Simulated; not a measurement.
**CH₃S (doublet): one geometry, many settings at a displaced geometry (v1)**

What do other methods and options give for CH₃S (doublet) at this geometry, and how long do they take?

Computed with an electronic-structure code, Gaussian basis. Level: the settings change from run to run.

19 further runs of the same task are left out: 10 that didn't finish, 9 set aside as unsound or not needed. Runs told in other sessions of the task aren't counted.

## 1. What is computed

The geometry is a PBE0/def2-TZVP stationary point (not a proven minimum) with its atoms shifted at random (size 0.040 Å).

5 atoms, charge 0, spin multiplicity 2.

Atoms are counted from 1 here; the program's logs count them from 0.

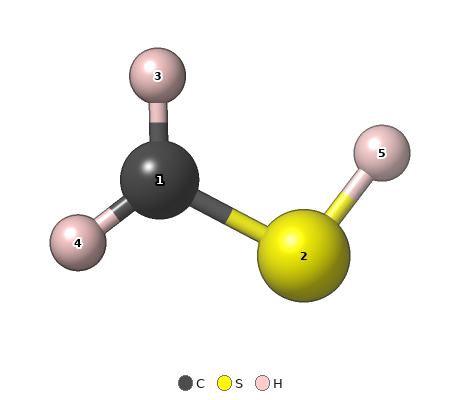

The geometry (carbon dark grey, sulfur yellow, hydrogen pink); atoms are numbered from 1 in the order of the file.

As a file:

| atom | x (Å) | y (Å) | z (Å) |
| --- | --- | --- | --- |
| C1 | 0.00285 | 0.06017 | 1.19046 |
| S2 | 0.00201 | -0.06727 | -0.52446 |
| H3 | 0.04998 | 1.05271 | 1.64730 |
| H4 | -0.05280 | -0.88831 | 1.71586 |
| H5 | -0.09518 | 1.25870 | -0.86441 |

## 2. MRCISD+Q(relaxed)(5,6)/STO-3G

File in.yaml:

```yaml
crystal:
  periodic: [false, false, false]
  atoms:
    - {symbol: C, position_ang: [0.002847, 0.060168, 1.190459]}
    - {symbol: S, position_ang: [0.002014, -0.067271, -0.524461]}
    - {symbol: H, position_ang: [0.049978, 1.052707, 1.647301]}
    - {symbol: H, position_ang: [-0.052799, -0.888314, 1.715861]}
    - {symbol: H, position_ang: [-0.095183, 1.258696, -0.864413]}
basis:
  gaussian: {orbitals: STO-3G}
magnetization: {spin_polarized: false, initial_magnetization: 1}
hamiltonian: {pseudopotentials: {relativity: none}}
correlation: {method: fic_mrcisd_q_relaxed, electrons: outside_noble_gas, active_space: {window: {electrons: 5, orbitals: 6}, states: [{multiplicity: 2, weights: [0.5, 1, 0.5]}, {multiplicity: 4, weights: [1]}], root: 2}}
accuracy: high
scf: {lower_state_search: off}
```

Run with:

```
dft run in.yaml --threads 1 --pin off --events-out ev --progress --plain --max-ram 2393MiB
```

Standard output, shortened:

```text
Functional definition: HF
  name "HF"
  cite "Fock, Z. Phys. 61, 126 (1930) doi:10.1007/BF01340294"
  parent pbe
[...]
288 factors; integrals over basis functions are off by at most 6.7e-9 eV
[...]
mean field -11762.11751418 eV, -432.2498459965 hartree, gradient 4.3e-8 eV, S^2 0.750000; 0 other end points of the search recorded, 0 dependent functions left out
reference -11762.11751418 eV, -432.2498459965 hartree; 13, 12 occupied and 4, 5 virtual orbitals, 288 factors
state -11762.46012588 eV, -432.2624367444 hartree
state -11756.24103920 eV, -432.0338895243 hartree
state -11755.36601777 eV, -432.0017330796 hartree
contracted CI cycle   1: correlation 0.00000000 eV, 0.0000000000 hartree, residual 9.59e0 eV
contracted CI cycle   2: correlation -2.08956595 eV, -0.0767901325 hartree, residual 2.28e0 eV
contracted CI cycle   3: correlation -2.20537770 eV, -0.0810461357 hartree, residual 6.50e-1 eV
contracted CI cycle   4: correlation -2.21376252 eV, -0.0813542719 hartree, residual 2.83e-1 eV
contracted CI cycle   5: correlation -2.21535493 eV, -0.0814127919 hartree, residual 1.05e-1 eV
contracted CI cycle   6: correlation -2.21558496 eV, -0.0814212454 hartree, residual 3.38e-2 eV
contracted CI cycle   7: correlation -2.21560653 eV, -0.0814220382 hartree, residual 1.38e-2 eV
contracted CI cycle   8: correlation -2.21560999 eV, -0.0814221654 hartree, residual 5.17e-3 eV
[...]
contracted CI cycle   3: correlation -1.65358167 eV, -0.0607680055 hartree, residual 6.13e-1 eV
contracted CI cycle   4: correlation -1.66201697 eV, -0.0610779970 hartree, residual 2.03e-1 eV
contracted CI cycle   5: correlation -1.66387562 eV, -0.0611463013 hartree, residual 1.30e-1 eV
contracted CI cycle   6: correlation -1.66448161 eV, -0.0611685708 hartree, residual 7.50e-2 eV
contracted CI cycle   7: correlation -1.66467970 eV, -0.0611758506 hartree, residual 3.47e-2 eV
contracted CI cycle   8: correlation -1.66472034 eV, -0.0611773440 hartree, residual 1.69e-2 eV
contracted CI cycle   9: correlation -1.66473244 eV, -0.0611777888 hartree, residual 1.12e-2 eV
contracted CI cycle  10: correlation -1.66473806 eV, -0.0611779952 hartree, residual 7.46e-3 eV
contracted CI cycle  11: correlation -1.66473987 eV, -0.0611780618 hartree, residual 3.53e-3 eV
contracted CI cycle  12: correlation -1.66474021 eV, -0.0611780744 hartree, residual 1.28e-3 eV
contracted CI cycle  13: correlation -1.66474026 eV, -0.0611780760 hartree, residual 4.97e-4 eV
contracted CI cycle  14: correlation -1.66474026 eV, -0.0611780762 hartree, residual 1.90e-4 eV
contracted CI cycle  15: correlation -1.66474026 eV, -0.0611780763 hartree, residual 7.51e-5 eV
contracted CI cycle  16: correlation -1.66474026 eV, -0.0611780763 hartree, residual 3.17e-5 eV
contracted CI cycle  17: correlation -1.66474026 eV, -0.0611780763 hartree, residual 1.57e-5 eV
state -11753.81467254 eV, -431.9447221942 hartree; corrected -11755.56030257 eV, -432.0088729146 hartree
Total energy: -11757.69954708 eV, -432.0874887002 hartree
Checks for a lower state left out: stability, starts, cluster_reference, orbital_swaps, neighbouring_geometries, increment
```

It took 2.6 s on 1 thread of Intel Xeon at 2.60GHz, shared host.

From the report: 300 determinants; active occupations (of the averaged states) 1.96, 1.43, 0.90, 0.66, 0.04, 0.00.

## 3. MP2 on ROHF/cc-pVDZ

File in.yaml:

```yaml
crystal:
  periodic: [false, false, false]
  atoms:
    - {symbol: C, position_ang: [0.002847, 0.060168, 1.190459]}
    - {symbol: S, position_ang: [0.002014, -0.067271, -0.524461]}
    - {symbol: H, position_ang: [0.049978, 1.052707, 1.647301]}
    - {symbol: H, position_ang: [-0.052799, -0.888314, 1.715861]}
    - {symbol: H, position_ang: [-0.095183, 1.258696, -0.864413]}
basis:
  gaussian: {orbitals: cc-pVDZ}
magnetization: {spin_polarized: false, initial_magnetization: 1}
correlation: {method: mp2, electrons: outside_noble_gas}
scf: {lower_state_search: full}
output: {forces: true}
```

Launched as before.

Standard output, shortened:

```text
Functional definition: HF
  name "HF"
  cite "Fock, Z. Phys. 61, 126 (1930) doi:10.1007/BF01340294"
  parent pbe
[...]
454 factors; integrals over basis functions are off by at most 1.3e-3 eV
[...]
mean field -11893.85414688 eV, -437.0910779538 hartree, gradient 2.5e-6 eV, S^2 0.750000; 5 other end points of the search recorded, 0 dependent functions left out
6 core orbitals not correlated: weight in the atoms' cores, before any rotation towards them, 1.000 or more for the frozen orbitals, at most 0.000 for the correlated occupied ones
reference -11893.85414688 eV, -437.0910779538 hartree; 7, 6 occupied and 34, 35 virtual orbitals, 454 factors
second order -7.06657661 eV of doubles, -0.08348084 eV of singles
[...]
Total energy: -11901.00420432 eV, -437.3538377183 hartree
Atom 0 at     0.002847     0.060168     1.190459 Å, force    -0.028479     0.523279    -0.126113 eV/Å
Atom 1 at     0.002014    -0.067271    -0.524461 Å, force    -0.055740     0.377917    -0.762974 eV/Å
Atom 2 at     0.049978     1.052707     1.647301 Å, force    -0.018312    -0.346143     0.252828 eV/Å
Atom 3 at    -0.052799    -0.888314     1.715861 Å, force     0.033618     0.043729     0.309073 eV/Å
Atom 4 at    -0.095183     1.258696    -0.864413 Å, force     0.068913    -0.598782     0.327186 eV/Å
Dipole moment:    -0.015137     0.204265     0.054087 e Å
```

Wall time 1.1 s (1 thread of Intel Xeon at 2.60GHz, shared host).

## 4. CCSD(T) on ROHF/cc-pVDZ

in.yaml: that of step 3 with these lines changed.

```diff
@@ -11,4 +11,2 @@
 magnetization: {spin_polarized: false, initial_magnetization: 1}
-correlation: {method: mp2, electrons: outside_noble_gas}
-scf: {lower_state_search: full}
-output: {forces: true}
+correlation: {method: ccsd_t, electrons: valence, diis_vectors: 4}
```

The command is unchanged.

Standard output, shortened:

```text
Functional definition: HF
  name "HF"
  cite "Fock, Z. Phys. 61, 126 (1930) doi:10.1007/BF01340294"
  parent pbe
[...]
454 factors; integrals over basis functions are off by at most 1.3e-3 eV
[...]
mean field -11893.85414688 eV, -437.0910779538 hartree, gradient 2.5e-6 eV, S^2 0.750000; 0 other end points of the search recorded, 0 dependent functions left out
6 core orbitals not correlated: weight in the atoms' cores, before any rotation towards them, 1.000 or more for the frozen orbitals, at most 0.000 for the correlated occupied ones
reference -11893.85414688 eV, -437.0910779538 hartree; 7, 6 occupied and 34, 35 virtual orbitals, 454 factors
second order -7.06657661 eV of doubles, -0.08348084 eV of singles
cycle   1  -7.78647797 eV  change   -6.3e-1 eV  update   6.9e-2
[...]
cycle  11  -8.08098192 eV  change    1.2e-5 eV  update   1.1e-5
perturbative correction -0.21761036 eV, -0.0079970333 hartree
Total energy: -11902.15273916 eV, -437.3960455952 hartree
```

Run time: 1.4 s. Hardware: 1 thread of Intel Xeon at 2.60GHz, shared host.

From the report: correlation -8.2986 eV; T1 0.023; largest double amplitude 0.03.

## 5. CISD/cc-pVDZ

in.yaml: that of step 4 with these lines changed.

```diff
@@ -9,4 +9,4 @@
 basis:
-  gaussian: {orbitals: cc-pVDZ}
+  gaussian: {orbitals: cc-pVDZ, point_charges: [{charge: 1.00, position_ang: [4.753, -0.676, 0.429]}]}
 magnetization: {spin_polarized: false, initial_magnetization: 1}
-correlation: {method: ccsd_t, electrons: valence, diis_vectors: 4}
+correlation: {active_space: {ras: {orbitals: [6, 1, 34], electrons: 13, max_holes: 2, max_particles: 2}, fixed_orbitals: true}}
```

The command is unchanged.

Standard output:

```text
Functional definition: HF
  name "HF"
  cite "Fock, Z. Phys. 61, 126 (1930) doi:10.1007/BF01340294"
  parent pbe
  exchange = exact_x
  correlation = 0
454 factors; integrals over basis functions are off by at most 1.3e-3 eV
mean field evaluation 1: about -11892.7925 eV, gradient 1.6e1 eV
mean field evaluation 2: about -11892.8379 eV, gradient 1.6e1 eV
mean field evaluation 4: about -11893.9399 eV, gradient 2.3e0 eV
mean field evaluation 8: about -11893.9943 eV, gradient 2.8e-1 eV
mean field -11893.99533488 eV, -437.0962665173 hartree, gradient 2.8e-6 eV, S^2 0.750000; 0 other end points of the search recorded, 0 dependent functions left out
reference -11893.99533488 eV, -437.0962665173 hartree; 13, 12 occupied and 34, 35 virtual orbitals, 454 factors
state -11901.37299972 eV, -437.3673906993 hartree
Total energy: -11901.37299972 eV, -437.3673906993 hartree
```

Run time: 3.6 s. Hardware: 1 thread of Intel Xeon at 2.60GHz, shared host.

From the report: 108,671 determinants.

## 6. CCSD(T)/cc-pVDZ

in.yaml: that of step 5 with these lines changed.

```diff
@@ -9,4 +9,6 @@
 basis:
-  gaussian: {orbitals: cc-pVDZ, point_charges: [{charge: 1.00, position_ang: [4.753, -0.676, 0.429]}]}
+  gaussian: {orbitals: cc-pVDZ}
 magnetization: {spin_polarized: false, initial_magnetization: 1}
-correlation: {active_space: {ras: {orbitals: [6, 1, 34], electrons: 13, max_holes: 2, max_particles: 2}, fixed_orbitals: true}}
+hamiltonian: {xc: {name: r2SCAN}}
+correlation: {method: ccsd_t, electrons: outside_noble_gas}
+accuracy: high
```

The command is unchanged.

Standard output, shortened:

```text
Functional definition: r2SCAN
  name "r2SCAN"
  cite "Furness, Kaplan, Ning, Perdew & Sun, J. Phys. Chem. Lett. 11, 8208 (2020) doi:10.1021/acs.jpclett.0c02405"
  cite "Furness, Kaplan, Ning, Perdew & Sun, J. Phys. Chem. Lett. 11, 9248 (2020) doi:10.1021/acs.jpclett.0c03077"
  parent r2scan
[...]
1047 factors; integrals over basis functions are off by at most 3.5e-9 eV
[...]
mean field -11918.19324584 eV, -437.9855233430 hartree, gradient 2.8e-8 eV, S^2 0.750000; 0 other end points of the search recorded, 0 dependent functions left out
[...]
6 core orbitals not correlated: weight in the atoms' cores, before any rotation towards them, 1.000 or more for the frozen orbitals, at most 0.000 for the correlated occupied ones
reference -11893.54612315 eV, -437.0797582905 hartree; 7, 6 occupied and 34, 35 virtual orbitals, 1047 factors
second order -7.38431896 eV of doubles, -0.26378302 eV of singles
cycle   1  -8.05954571 eV  change   -4.1e-1 eV  update   6.3e-2
[...]
cycle  22  -8.32096673 eV  change  -3.3e-12 eV  update   1.0e-9
perturbative correction -0.23958846 eV, -0.0088047137 hartree
Total energy: -11902.10667834 eV, -437.3943528914 hartree
```

Run time: 7.5 s. Hardware: 1 thread of Intel Xeon at 2.60GHz, shared host; peak memory 0.26 GiB.

From the report: correlation -8.5606 eV; T1 0.015; largest double amplitude 0.03. The orbitals are Kohn-Sham ones, so correlation energy and T1 don't compare with those on Hartree-Fock orbitals.

## 7. CISD/aug-cc-pVDZ

in.yaml: that of step 6 with these lines changed.

```diff
@@ -9,6 +9,5 @@
 basis:
-  gaussian: {orbitals: cc-pVDZ}
+  gaussian: {orbitals: aug-cc-pVDZ}
 magnetization: {spin_polarized: false, initial_magnetization: 1}
-hamiltonian: {xc: {name: r2SCAN}}
-correlation: {method: ccsd_t, electrons: outside_noble_gas}
+correlation: {active_space: {ras: {orbitals: [6, 1, 64], electrons: 13, max_holes: 2, max_particles: 2}, fixed_orbitals: true}}
 accuracy: high
```

Same command.

Standard output:

```text
Functional definition: HF
  name "HF"
  cite "Fock, Z. Phys. 61, 126 (1930) doi:10.1007/BF01340294"
  parent pbe
  exchange = exact_x
  correlation = 0
1517 factors; integrals over basis functions are off by at most 3.6e-9 eV
mean field evaluation 1: about -11892.4323 eV, gradient 1.9e1 eV
mean field evaluation 2: about -11892.4517 eV, gradient 1.9e1 eV
mean field evaluation 4: about -11893.9010 eV, gradient 2.6e0 eV
mean field evaluation 8: about -11893.9836 eV, gradient 3.3e-1 eV
mean field evaluation 16: about -11893.9853 eV, gradient 1.4e-8 eV
mean field -11893.98527236 eV, -437.0958967265 hartree, gradient 1.4e-8 eV, S^2 0.750000; 0 other end points of the search recorded, 0 dependent functions left out
reference -11893.98527236 eV, -437.0958967265 hartree; 13, 12 occupied and 64, 65 virtual orbitals, 1517 factors
state -11901.70473286 eV, -437.3795816674 hartree
Total energy: -11901.70473286 eV, -437.3795816674 hartree
```

It took 24 s on 1 thread of Intel Xeon at 2.60GHz, shared host; peak memory 0.41 GiB.

From the report: 383,111 determinants.

## 8. All runs side by side

Where basis and cores are those of an earlier UCCSDT(Q)/cc-pVDZ run (-11902.1897 eV), and the records show the same count of frozen orbitals and kind of state, the miss against it is given; a blank cell means that this couldn't be shown.

| level | correlated | functions | energy (eV) | from UCCSDT(Q) (meV) | time |
| --- | --- | --- | --- | --- | --- |
| MRCISD+Q(relaxed)(5,6)/STO-3G (excited root 2 of an average) | outside noble gas | 17 | -11757.6995 |  | 2.6 s |
| MP2 on ROHF/cc-pVDZ | outside noble gas | 47 | -11901.0042 | 1185.5 | 1.1 s |
| CCSD(T) on ROHF/cc-pVDZ | valence | 47 | -11902.1527 | 37.0 | 1.4 s |
| CISD/cc-pVDZ (beside a point charge) | valence | 47 | -11901.3730 |  | 3.6 s |
| CCSD(T)/cc-pVDZ (on r2SCAN orbitals) | outside noble gas | 47 | -11902.1067 | 83.1 | 7.5 s |
| CISD/aug-cc-pVDZ | valence | 77 | -11901.7047 |  | 24 s |

## 9. What came out

```
quantity                       value
    runs                           6
quickest  MP2 on ROHF/cc-pVDZ, 1.1 s
 slowest      CISD/aug-cc-pVDZ, 24 s
```

**Reading.** Total energies in different bases, with other cores or another treatment of relativity can't be set against each other. CISD/aug-cc-pVDZ took 21 times as long as MP2 on ROHF/cc-pVDZ; the jobs differ in more than the method. Among the correlated runs with a miss given, it spans +37 to +1186 meV. Cores frozen from Kohn-Sham orbitals shift the total energy.
